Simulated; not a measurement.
# KCo2As2: elastic constants, part 3 of 4

This session takes KCo2As2 and sets out to find the equilibrium cell, tighten the relaxation for response calculations and compute the elastic constants.

DFT PBEsol, scalar-relativistic, plane waves, PAW. Earlier steps stand in the parts before.

## (4) Relaxing to 0.001 eV/Å, with the smearing for a metal

Response functions are second derivatives at a minimum, so forces and stress are first brought close to zero on the mesh and occupations that the response runs use.

input.yaml

```yaml
crystal:
  lattice:
    - [-1.8577626031, 1.8577626031, 6.7394294071]
    - [1.8577626031, -1.8577626031, 6.7394294071]
    - [1.8577626031, 1.8577626031, -6.7394294071]
  atoms:
    - { symbol: K, position: [0.0, 0.0, 0.0] }
    - { symbol: Co, position: [0.75, 0.25, 0.5] }
    - { symbol: Co, position: [0.25, 0.75, 0.5] }
    - { symbol: As, position: [0.3482500356, 0.3482500356, 0.0] }
    - { symbol: As, position: [0.6517499644, 0.6517499644, 0.0] }
basis:
  ecutwfc: 420
kpoints:
  mp_grid: { grid: [14, 14, 14] }
hamiltonian:
  xc: pbesol
scf:
  occupations: { method: fermi_dirac, width: 0.15 }
output:
  forces: true
  stress: true
  eigenvalues: true
  write_density: true
  write_potential: true
  elf: true
  volumetric_format: npy
relax:
  adjacent_minimum: "off"
  f_tol: 0.001
  max_steps: 60
  cell: { stress_tol: 0.01 }
```

The run is started by

```bash
$ dft run input.yaml --threads 2 --pin off --max-ram 5120MiB --backend cpu --events-out ev --progress --plain --runs-dir out
```

Output:

```text
Warning: RAYON_NUM_THREADS=2 ignored (pool sized by the plan → 2); use --threads N
basis.fft_grid_basis auto: the FFT boxes are laid along the combinations [[1, -1, 0], [0, 1, 0], [1, 0, 1]] of the cell's own vectors, 5.255, 7.233 and 3.716 Å long. The dense box has 36×50×25 points. Along the cell's own vectors, as sized, it would have 50×50×50, 2.78 times as many. Of the 16 symmetry operations that the crystal satisfies within crystal.symmetry.tolerance (time reversal apart; of a slab, those that keep its plane) the dense box along the cell's own vectors carries 16, and the one as laid loses 14 of those. basis.fft_grid_basis: typed keeps the cell's own vectors: state it where this run's energies or levels are differenced outside the engine with another run's, or held beside a run that keeps those vectors. Those combinations have planes normal to reciprocal vector 3, as the cell's own vectors have. Each planar average written beside output.write_density, output.write_potential has a row for each plane of the box: 25. The volumetric files lie along those combinations, not along the cell's own vectors: a cube or XSF file states them, and fields.json those of NumPy files.
band count auto-derived: 45 (N_el = 73.0; filled up to band 37; 44 by the electrons, moments and atoms)
Engine: dft, aarch64-unknown-linux-gnu
Pseudopotentials: kind: paw
Pseudopotential: K, paw, valence charge 9, recommended cutoff 420 eV (normal), K.paw
Pseudopotential: Co, paw, valence charge 17, recommended cutoff 420 eV (normal), Co.paw
Pseudopotential: As, paw, valence charge 15, recommended cutoff 420 eV (normal), As.paw
Functional definition: PBEsol
  exchange = pbesol_x
  correlation = pbesol_c
Crystal: 5 atoms, lattice volume = 93.039 Å³
Basis set: ecut = 420 eV, 1811 PW (Γ), FFT grids on a1−a2, a2, a1+a3, exchange–correlation on 72×100×50 points (8 copies of the dense FFT grid, shifted against one another)
Bands: 45, of which v1, the nominal top of the filled ones, is band 37 counted from 1 (36 counted from 0)
Symmetry: 16 space group operations
Space group: I4/mmm (ITA 139), of the structure as read, at distance tolerance 4.5e-5 Å
k-points: 244 of 2744
Non-local potential: K, projectors of the file, l = 0: 3, l = 1: 2, l = 2: 2
Non-local potential: Co, projectors of the file, l = 0: 3, l = 1: 2, l = 2: 3, l = 3: 1
Non-local potential: As, projectors of the file, l = 0: 2, l = 1: 2, l = 2: 3, l = 3: 1
PAW form: soft (Blöchl's): semilocal exchange-correlation on the pseudo side does not see the compensation charge
PAW frozen core: K, regenerated for the run's functional, and the local potential with it (the file was generated under x = pbe(κ = 0.804, μ = 0.2195149727645171), c = pbe(β = 0.06672455060314922))
PAW frozen core: Co, regenerated for the run's functional, and the local potential with it (the file was generated under x = pbe(κ = 0.804, μ = 0.2195149727645171), c = pbe(β = 0.06672455060314922))
PAW frozen core: As, regenerated for the run's functional, and the local potential with it (the file was generated under x = pbe(κ = 0.804, μ = 0.2195149727645171), c = pbe(β = 0.06672455060314922))
PAW one-centre angular grid: K, 110 points (default); XC on 64 Gauss nodes
PAW one-centre angular grid: Co, 590 points (default); XC on 64 Gauss nodes
PAW one-centre angular grid: As, 590 points (default); XC on 64 Gauss nodes
Initial density: superposition of atomic densities (neutral atoms: chi_scale 0, normalization atom), corrected by the library's trained network
Initial wavefunctions: pseudopotential atomic-orbital guess
Functional: x = pbesol(κ = 0.804, μ = 0.12345679012345678), c = pbesol(β = 0.046)
SCF iter   1: F=—  HF=-21330.222797 eV  |F-HF|=—  |Δ(HF+E_count)|=         —  Δρ=1.56e-2  dr2=1.51e-1  ethr=1.77e-3  ⟨swp⟩=7.1  Hψ=41992  notcnv=0
preconditioner: auto → LDOS  [metal: Δε(μ)=0.009 eV  Ē_g=9.203 eV  σ=0.150 eV  W_gap=0.01  n_scr=32 (ndim 8)  ℏωp=22.8 eV  f_vac=0.051  D(μ)=2.20/eV (n_scr^D=12)  β→1.0]
SCF iter   2: F=—  HF=-21330.254434 eV  |F-HF|=—  |Δ(HF+E_count)|=   3.16e-2  Δρ=2.44e-2  dr2=3.15e-1  ethr=2.07e-4  ⟨swp⟩=2.0  Hψ=23849  notcnv=0  defer=63
SCF iter   3: F=—  HF=-21330.212845 eV  |F-HF|=—  |Δ(HF+E_count)|=   4.16e-2  Δρ=9.24e-3  dr2=4.37e-2  ethr=2.07e-4  ⟨swp⟩=2.0  Hψ=14180  notcnv=0  defer=63
SCF iter   4: F=—  HF=-21330.205571 eV  |F-HF|=—  |Δ(HF+E_count)|=   7.27e-3  Δρ=4.13e-4  dr2=8.05e-5  ethr=5.99e-5  ⟨swp⟩=2.0  Hψ=13929  notcnv=0  defer=63
SCF iter   5: F=—  HF=-21330.205576 eV  |F-HF|=—  |Δ(HF+E_count)|=   5.46e-6  Δρ=8.55e-5  dr2=2.52e-6  ethr=1.10e-7  ⟨swp⟩=2.0  Hψ=20080  notcnv=0  defer=18
SCF iter   6: F=—  HF=-21330.205576 eV  |F-HF|=—  |Δ(HF+E_count)|=   1.06e-7  Δρ=3.72e-5  dr2=1.15e-6  ethr=3.45e-9  ⟨swp⟩=2.0  Hψ=18103  notcnv=0  defer=17
SCF iter   7: F=-21330.205576 eV  HF=-21330.205576 eV  |F-HF|=4.56e-8  |Δ(HF+E_count)|=   8.78e-8  Δρ=9.62e-6  dr2=6.58e-8  ethr=1.37e-10  ⟨swp⟩=8.2  Hψ=82517  notcnv=0
SCF 1 converged in 7 iterations: F = -21330.205576 eV  dr2 = 6.58e-8
relax step   1: F+E_penalty+E_count = -21330.20557624 eV  Δ(F+E_penalty+E_count) = +0.000e0 eV  max|allowed force component| = 1.620e-2 eV/Å  Δτ_max = 0.0000 Å  P = +0.264 GPa  Ω = 93.039 Å³  (7 SCF iters, dr2 threshold 1.00e-7 eV, accepted)
Crystal: 5 atoms, lattice volume = 93.344 Å³
Initial density: handed on by an earlier stage of this run
Initial wavefunctions: those handed on with the density
iter 1 solved again at ethr=2.42e-7 eV; its pass at ethr=3.10e-3 eV (dr2=1.76e-4 eV) is discarded
SCF iter   1: F=—  HF=-21330.206314 eV  |F-HF|=—  |Δ(HF+E_count)|=         —  Δρ=6.09e-4  dr2=2.29e-4  ethr=2.42e-7  ⟨swp⟩=2.2  Hψ=48206  notcnv=0
preconditioner: auto → LDOS  [metal: Δε(μ)=0.019 eV  Ē_g=9.211 eV  σ=0.150 eV  W_gap=0.03  n_scr=32 (ndim 8)  ℏωp=22.7 eV  f_vac=0.047  D(μ)=2.24/eV (n_scr^D=12)  β→1.0]
SCF iter   2: F=—  HF=-21330.206329 eV  |F-HF|=—  |Δ(HF+E_count)|=   1.54e-5  Δρ=7.83e-4  dr2=3.19e-4  ethr=2.42e-7  ⟨swp⟩=2.0  Hψ=20060  notcnv=0
SCF iter   3: F=—  HF=-21330.206276 eV  |F-HF|=—  |Δ(HF+E_count)|=   5.35e-5  Δρ=3.51e-4  dr2=6.66e-5  ethr=2.42e-7  ⟨swp⟩=2.0  Hψ=19973  notcnv=0
SCF iter   4: F=—  HF=-21330.206266 eV  |F-HF|=—  |Δ(HF+E_count)|=   9.41e-6  Δρ=7.23e-5  dr2=2.59e-6  ethr=9.13e-8  ⟨swp⟩=2.0  Hψ=12666  notcnv=0
SCF iter   5: F=-21330.206266 eV  HF=-21330.206266 eV  |F-HF|=2.15e-8  |Δ(HF+E_count)|=   6.09e-7  Δρ=7.29e-6  dr2=4.59e-8  ethr=5.82e-10  ⟨swp⟩=7.0  Hψ=74106  notcnv=0
SCF 2 converged in 5 iterations: F = -21330.206266 eV  dr2 = 4.59e-8
relax step   2: F+E_penalty+E_count = -21330.20626579 eV  Δ(F+E_penalty+E_count) = -6.895e-4 eV  max|allowed force component| = 5.637e-3 eV/Å  Δτ_max = 0.0034 Å  P = +0.085 GPa  Ω = 93.344 Å³  energy of the carried Pulay correction = -1.026e-4 eV  (5 SCF iters, dr2 threshold 4.25e-7 eV, accepted)
Crystal: 5 atoms, lattice volume = 93.482 Å³
Basis set: ecut = 420 eV, 1803 PW (Γ), FFT grids on a1−a2, a2, a1+a3, exchange–correlation on 72×100×50 points (8 copies of the dense FFT grid, shifted against one another)
iter 1 solved again at ethr=3.75e-7 eV; its pass at ethr=3.10e-3 eV (dr2=2.74e-4 eV) is discarded
SCF iter   1: F=—  HF=-21330.206542 eV  |F-HF|=—  |Δ(HF+E_count)|=         —  Δρ=6.10e-4  dr2=3.17e-4  ethr=3.75e-7  ⟨swp⟩=2.1  Hψ=46640  notcnv=0
preconditioner: auto → LDOS  [metal: Δε(μ)=0.021 eV  Ē_g=9.207 eV  σ=0.150 eV  W_gap=0.03  n_scr=32 (ndim 8)  ℏωp=22.7 eV  f_vac=0.048  D(μ)=2.26/eV (n_scr^D=12)  β→1.0]
SCF iter   2: F=—  HF=-21330.206537 eV  |F-HF|=—  |Δ(HF+E_count)|=   5.18e-6  Δρ=6.77e-4  dr2=2.39e-4  ethr=3.75e-7  ⟨swp⟩=2.0  Hψ=14567  notcnv=0
SCF iter   3: F=—  HF=-21330.206499 eV  |F-HF|=—  |Δ(HF+E_count)|=   3.78e-5  Δρ=2.53e-4  dr2=3.61e-5  ethr=3.27e-7  ⟨swp⟩=2.0  Hψ=18882  notcnv=0
SCF iter   4: F=—  HF=-21330.206489 eV  |F-HF|=—  |Δ(HF+E_count)|=   9.91e-6  Δρ=3.61e-5  dr2=6.53e-7  ethr=4.94e-8  ⟨swp⟩=2.0  Hψ=13277  notcnv=0
SCF iter   5: F=-21330.206489 eV  HF=-21330.206489 eV  |F-HF|=8.55e-10  |Δ(HF+E_count)|=   9.39e-8  Δρ=6.05e-6  dr2=2.63e-8  ethr=9.74e-11  ⟨swp⟩=6.6  Hψ=72678  notcnv=0
SCF 3 converged in 5 iterations: F = -21330.206489 eV  dr2 = 2.63e-8
relax step   3: F+E_penalty+E_count = -21330.20648934 eV  Δ(F+E_penalty+E_count) = -2.236e-4 eV  max|allowed force component| = 7.906e-4 eV/Å  Δτ_max = 0.0013 Å  P = -0.028 GPa  Ω = 93.482 Å³  energy of the carried Pulay correction = -1.488e-4 eV  (5 SCF iters, dr2 threshold 7.11e-8 eV, accepted)
[... 9 lines left out ...]
relax step   4: F+E_penalty+E_count = -21330.20652620 eV  Δ(F+E_penalty+E_count) = -3.686e-5 eV  max|allowed force component| = 5.549e-5 eV/Å  Δτ_max = 0.0006 Å  P = -0.015 GPa  Ω = 93.435 Å³  energy of the carried Pulay correction = -1.332e-4 eV  (4 SCF iters, dr2 threshold 1.02e-8 eV, accepted)
[... 10 lines left out ...]
relax step   5: F+E_penalty+E_count = -21330.20653845 eV  Δ(F+E_penalty+E_count) = -1.225e-5 eV  max|allowed force component| = 8.185e-3 eV/Å  Δτ_max = 0.0001 Å  P = +0.033 GPa  Ω = 93.391 Å³  energy of the carried Pulay correction = -1.182e-4 eV  (6 SCF iters, dr2 threshold 1.10e-9 eV, rejected (line search))
[... 11 lines left out ...]
relax step   6: F+E_penalty+E_count = -21330.20653513 eV  Δ(F+E_penalty+E_count) = -8.928e-6 eV  max|allowed force component| = 2.578e-4 eV/Å  Δτ_max = 0.0002 Å  P = -0.004 GPa  Ω = 93.414 Å³  energy of the carried Pulay correction = -1.260e-4 eV  (8 SCF iters, accepted)
Initial wavefunctions: pseudopotential atomic-orbital guess (no wavefunctions were taken with the density)
iter 1 solved again at ethr=1.07e-7 eV; its pass at ethr=3.10e-3 eV (dr2=7.83e-5 eV) is discarded
SCF iter   1: F=—  HF=-21330.206553 eV  |F-HF|=—  |Δ(HF+E_count)|=         —  Δρ=1.71e-4  dr2=6.11e-7  ethr=1.07e-7  ⟨swp⟩=3.1  Hψ=68821  notcnv=0
preconditioner: auto → LDOS  [metal: Δε(μ)=0.021 eV  Ē_g=9.208 eV  σ=0.150 eV  W_gap=0.03  n_scr=32 (ndim 8)  ℏωp=22.7 eV  f_vac=0.047  D(μ)=2.26/eV (n_scr^D=12)  β→1.0]
SCF iter   2: F=—  HF=-21330.206666 eV  |F-HF|=—  |Δ(HF+E_count)|=   1.12e-4  Δρ=5.18e-5  dr2=2.21e-6  ethr=8.37e-10  ⟨swp⟩=2.0  Hψ=19046  notcnv=0
SCF iter   3: F=—  HF=-21330.206666 eV  |F-HF|=—  |Δ(HF+E_count)|=   1.28e-7  Δρ=2.68e-5  dr2=3.59e-7  ethr=8.37e-10  ⟨swp⟩=2.0  Hψ=19945  notcnv=0
SCF iter   4: F=—  HF=-21330.206666 eV  |F-HF|=—  |Δ(HF+E_count)|=   6.30e-8  Δρ=8.33e-6  dr2=3.85e-8  ethr=4.92e-10  ⟨swp⟩=2.2  Hψ=17798  notcnv=0
SCF iter   5: F=—  HF=-21330.206666 eV  |F-HF|=—  |Δ(HF+E_count)|=   2.90e-9  Δρ=4.11e-6  dr2=8.77e-9  ethr=5.27e-11  ⟨swp⟩=2.3  Hψ=14504  notcnv=0
SCF iter   6: F=—  HF=-21330.206666 eV  |F-HF|=—  |Δ(HF+E_count)|=  4.95e-10  Δρ=9.43e-7  dr2=4.47e-10  ethr=1.20e-11  ⟨swp⟩=2.0  Hψ=13656  notcnv=0
SCF iter   7: F=—  HF=-21330.206666 eV  |F-HF|=—  |Δ(HF+E_count)|=  1.09e-11  Δρ=8.21e-8  dr2=3.95e-12  ethr=1.00e-12  ⟨swp⟩=2.0  Hψ=13194  notcnv=0
SCF iter   8: F=-21330.206666 eV  HF=-21330.206666 eV  |F-HF|=3.64e-12  |Δ(HF+E_count)|=  3.64e-12  Δρ=1.74e-8  dr2=1.20e-13  ethr=1.00e-12  ⟨swp⟩=5.0  Hψ=43983  notcnv=0
SCF 7 converged in 8 iterations: F = -21330.206666 eV  dr2 = 1.20e-13
relax step   7: F+E_penalty+E_count = -21330.20666565 eV  Δ(F+E_penalty+E_count) = -1.305e-4 eV  max|allowed force component| = 2.493e-4 eV/Å  Δτ_max = 0.0000 Å  P = -0.001 GPa  Ω = 93.414 Å³  stress off target by 8.29e-3 GPa  SCF on the basis re-selected at this cell (its energy is not comparable with the rows above)  (8 SCF iters)
basis re-selected at this cell: Δ(F+E_penalty+E_count) = -1.305e-4 eV, ΔP = +0.003 GPa vs the last step (what re-selecting the basis moved, of the pressure what is left beyond the Pulay correction that the steps carried, after the strain that the cell walked since its last selection, with what the two solves' SCF thresholds leave and, on support functions, any second-order correction that the steps lacked; it is no measure of the basis error at this ecutwfc). This SCF's stress stands 8.29e-3 GPa from its target on what of the cell is left free (relax.cell.stress_tol is 1.00e-2 GPa) and its largest allowed force component is 2.49e-4 eV/Å (relax.f_tol is 1.00e-3 eV/Å): within both
SCF converged after 8 iterations
Free energy (F): -21330.206666 eV
Harris-Foulkes:  -21330.206666 eV  (|F-HF|=3.64e-12)
Internal energy: -21330.027274 eV  (E = F + TS)
E sigma→0 (E₀):  -21330.116970 eV
Entropy (-TS):   -0.179392 eV (-35.878 meV/atom)
Fermi energy:    11.018292 eV
--- Per-component energies (eV) ---
  E_band       = -1241.881736
  E_kinetic    = 1376.534869
  E_local      = -14848.745490  (includes V_loc(G=0)·N_el)
  E_nonlocal   = -403.840631
  E_hartree    = 6960.456149
  E_xc         = -608.418300
  E_vxc        = -734.037184  (∫ρ·V_xc dr)
  E_paw        = -7319.157196  (= ΣΔE_a)
  E_vpaw       = -552.705733  (= ΣTr[D̂ρ^β])
  E_aug_tail   = 0.000142  (compensation charges beyond the density's cutoff)
  E_ewald      = -6489.274397
  E_core_change = 2.417581  (= ΣΔE_core)
  E_smearing   = -0.179392  (= −TS)
  E_closure    = -0.000000  (closes the sum)
  Σ components = -21330.206666   (vs F -21330.206666, Δ=0.00e0)
--- Forces (eV/Å), atoms counted from 1 ---
  atom   1  K     -0.00000000     0.00000000     0.00000000
  atom   2  Co     0.00000000    -0.00000000     0.00000000
  atom   3  Co     0.00000000    -0.00000000     0.00000000
  atom   4  As    -0.00000000    -0.00000000     0.00024928
  atom   5  As     0.00000000     0.00000000    -0.00024928
  max |Σ_I F_I| component: 7.05e-18 eV/Å
--- Stress (GPa, compression-positive) ---
        0.002382       0.000000       0.000000
        0.000000       0.002382       0.000000
        0.000000       0.000000      -0.008290
  P = ⅓ Tr σ = -0.0012 GPa (-0.012 kbar)
--- Band table (eV; the first three rows and the last of 244) ---
  k-point 0: bands = ["-83.6886", "-83.6703", "-47.2404", "-47.2404", "-47.1501", "-47.1501", "-47.0200", "-46.9997", "-24.5474", "-24.5446", "-24.5328", "-24.5328", "-24.5322", "-24.5322", "-24.5300", "-24.5284", "-24.5126", "-24.5125", "-19.6457", "-3.3381", "-3.1228", "-3.1228", "-1.8113", "-0.0196", "5.6792", "6.6638", "7.3071", "7.3071", "7.8799", "8.4774", "8.4774", "9.6868", "9.7158", "10.2624", "10.6967", "10.6967", "10.9053", "12.9904", "13.7836", "13.7836", "14.3084", "14.3827", "15.9325", "15.9818", "16.4802"]
  k-point 1: bands = ["-83.6881", "-83.6708", "-47.2410", "-47.2355", "-47.1552", "-47.1497", "-47.0195", "-47.0002", "-24.5472", "-24.5445", "-24.5330", "-24.5328", "-24.5324", "-24.5322", "-24.5300", "-24.5285", "-24.5125", "-24.5124", "-19.6429", "-3.3243", "-3.1552", "-3.1380", "-1.7177", "-0.0163", "5.7738", "6.7079", "7.1809", "7.3357", "7.9417", "8.2573", "8.4457", "9.6824", "9.7321", "10.2080", "10.4032", "10.5274", "11.1246", "12.9832", "13.1623", "13.2098", "14.9645", "15.0760", "16.0924", "16.2105", "16.8738"]
  k-point 2: bands = ["-83.6868", "-83.6720", "-47.2426", "-47.2218", "-47.1693", "-47.1485", "-47.0180", "-47.0015", "-24.5464", "-24.5441", "-24.5334", "-24.5330", "-24.5328", "-24.5322", "-24.5301", "-24.5288", "-24.5123", "-24.5121", "-19.6350", "-3.2876", "-3.2298", "-3.1804", "-1.4622", "-0.0027", "6.0184", "6.8400", "6.8977", "7.4164", "7.6956", "8.0839", "8.3608", "9.6484", "9.7504", "10.0646", "10.0798", "10.1453", "11.2837", "12.4192", "12.6234", "12.8908", "15.7611", "15.8285", "16.4093", "16.9974", "17.2685"]
  k-point 243: bands = ["-83.6886", "-83.6703", "-47.2404", "-47.2404", "-47.1501", "-47.1501", "-47.0200", "-46.9997", "-24.5475", "-24.5446", "-24.5329", "-24.5329", "-24.5321", "-24.5321", "-24.5300", "-24.5284", "-24.5130", "-24.5122", "-19.6457", "-3.4221", "-3.1227", "-3.1227", "-1.4889", "-0.3446", "6.1446", "6.4417", "7.2866", "7.2866", "7.8800", "8.4964", "8.4964", "9.6572", "10.2627", "10.5429", "10.6508", "10.7396", "10.7396", "10.9053", "13.7053", "13.7053", "14.5227", "15.1062", "16.1895", "16.8521", "17.2959"]
--- Relaxed structure (6 steps of the walk, 5 accepted, 1 SCFs on fresh bases) ---
  F+E_penalty+E_count = -21330.20666565 eV   max|allowed force component| = 2.493e-4 eV/Å   (the final SCF, on the basis selected at the relaxed cell)
  cell:  # Å, volume = 93.4140 Å³
    - [-1.865402533505438, 1.865402533505438, 6.711302964806042]
    - [1.865402533505438, -1.865402533505438, 6.711302964806042]
    - [1.865402533505438, 1.865402533505438, -6.711302964806042]
  atoms:
    - { symbol: K, position: [7.641537596462784e-21, 7.641537596462632e-21, -1.3750359057698316e-34] }
    - { symbol: Co, position: [0.7499999999999999, 0.25000000000000006, 0.49999999999999994] }
    - { symbol: Co, position: [0.25000000000000006, 0.7499999999999999, 0.49999999999999994] }
    - { symbol: As, position: [0.3479573245480988, 0.3479573245480988, 1.0116562247019572e-34] }
    - { symbol: As, position: [0.6520426754519011, 0.6520426754519011, 1.5501310632407676e-34] }
```

Run time: 3.3 min. Hardware: 2 threads of Arm Neoverse V2, shared host; peak memory 0.95 GiB.

The steps of the relaxation:

```csv
step,energy from step 1 (eV/cell),largest force component (eV/Å),pressure (GPa),volume (Å³)
1,0.0000,0.0162,0.26,93.04
2,-0.0007,0.0056,0.08,93.34
3,-0.0009,0.0008,-0.03,93.48
4,-0.0010,0.0001,-0.02,93.44
5,-0.0010,0.0082,0.03,93.39
6,-0.0010,0.0003,0.00,93.41
7,-0.0011,0.0002,0.00,93.41
```

Step 1 is the start. Step 7 repeats the geometry before it on a plane-wave basis chosen anew for that cell, so its energy need not be comparable with the rows above. Step 5 was tried and not accepted.

Lengths and angles in the start's conventional setting:

|  | before | after | change |
| --- | --- | --- | --- |
| a (Å) | 3.716 | 3.731 | +0.4 % |
| b (Å) | 3.716 | 3.731 | +0.4 % |
| c (Å) | 13.479 | 13.423 | -0.4 % |
| volume (Å³/atom) | 18.61 | 18.68 | +0.4 % |
| shortest distance (Å) | 2.281 | 2.282 | 0.0 % |
| space group (0.01 Å) | I4/mmm | I4/mmm | same |

The run keeps the 16 symmetry operations of the start, so it could not have lowered the symmetry.

Axes a, b and c in the maps are those of this run's conventional cell (a, b, c = 3.731, 3.731, 13.423 Å).

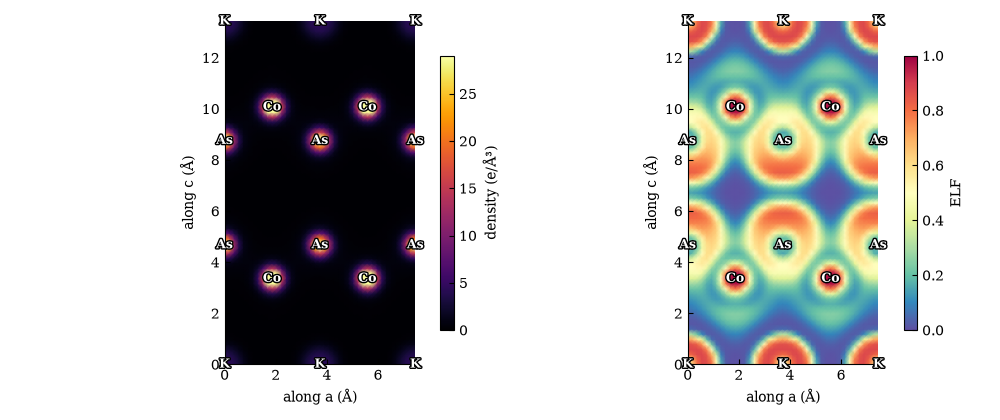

Density (left) and ELF (right) in a lattice plane of the grid's cell (edges 3.73 and 13.42 Å, at 0.000 of the third edge), which holds K and Co and As. Only atoms in the plane are labelled; the density scale stops at 29.03 e/Å³. Both are smooth fields of the valence electrons: close to the nuclei they are not physical.

The highest ELF values outside the cores: 0.83 beside As, off the lines to its neighbours, 1.3 Å from As.

(Continued in part 4 of 4.)
